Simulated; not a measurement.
# Neighbours in CsLiMoO₄, shell by shell

CsLiMoO₄, cubic, space group F4̄3m (No. 216); a = 8.415 Å. This is the relaxed structure, by r²SCAN.

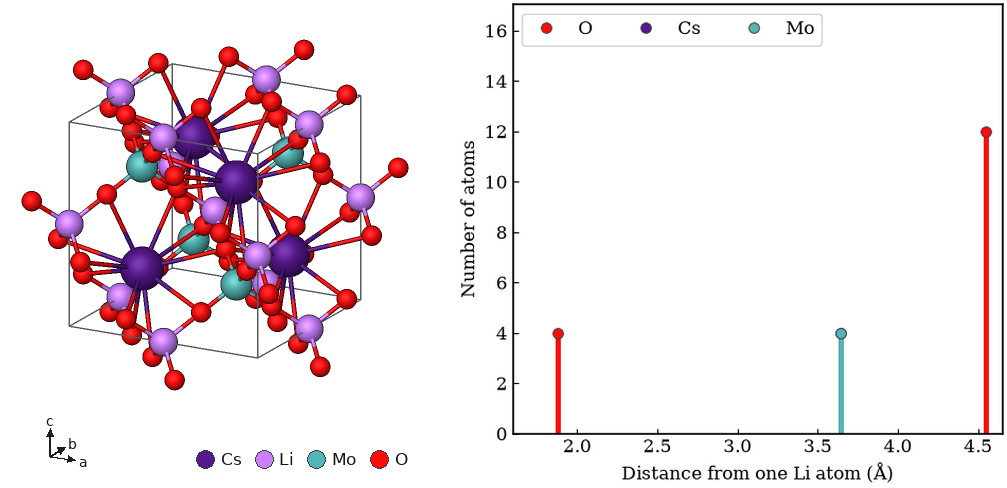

Counting outward from one Li, the atoms come in shells: 4 O at 1.88 Å, 4 Cs at 3.64 Å, 4 Mo at 3.64 Å and 12 O at 4.55 Å. A pair distribution function has its peaks at these distances, each broadened by the atoms' motion.

| distance (Å) | element | atoms |
| --- | --- | --- |
| 1.880 | O | 4 |
| 3.644 | Cs | 4 |
| 3.644 | Mo | 4 |
| 4.546 | O | 12 |

The structure is taken as given: this run doesn't tell whether it is the form that the compound takes at room conditions.

Run time: 14 s on 8 threads of Arm Neoverse N1, shared host (cell relaxation, r2SCAN, CsLiMoO4, 7 atoms, k-mesh 4×4×4, cutoff 500 eV).
